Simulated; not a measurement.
# Ti₂Ga₃: projected density of states

Ti₂Ga₃ (space group P4/m, No. 83); a = 6.284 Å and c = 4.010 Å. Calculated with the r²SCAN functional (a plane-wave cutoff of 500 eV and 6 × 6 × 8 k-points); the density of states was taken on 8 × 8 × 12 k-points. Zero is the Fermi level.

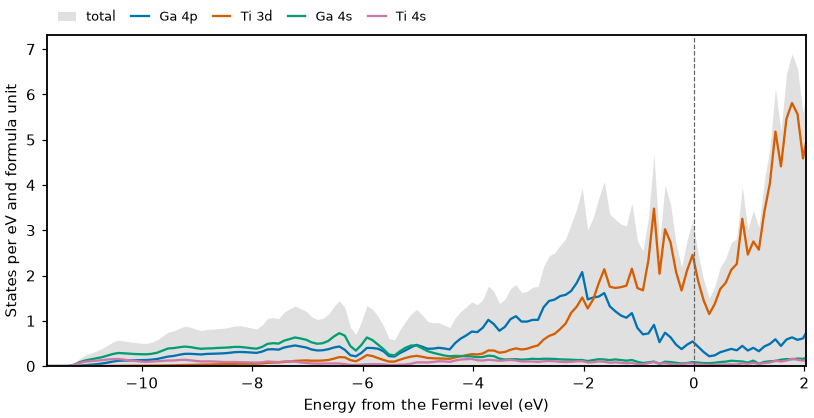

At the Fermi level the density of states is 3.0 states per eV and formula unit, mainly Ti 3d (76 %) with Ga 4p (17 %). From the Fermi level filled states run without a break down to −11.1 eV; the lowest 1 eV of this range is a mix of Ga 4s (51 %), Ti 4s (30 %) and Ga 4p (17 %). The highest peak of filled states in the plot, at about −0.7 eV, is mostly Ti 3d (73 %) with Ga 4p (21 %).

Measured cost: 50 s on 4 threads of AMD EPYC 9R14 (Zen 4), shared host (SCF, states at listed k-points, bands and DOS, r2SCAN, Ti2Ga3, 10 atoms, k-mesh 6×6×8, cutoff 500 eV, dense mesh 8×8×12).
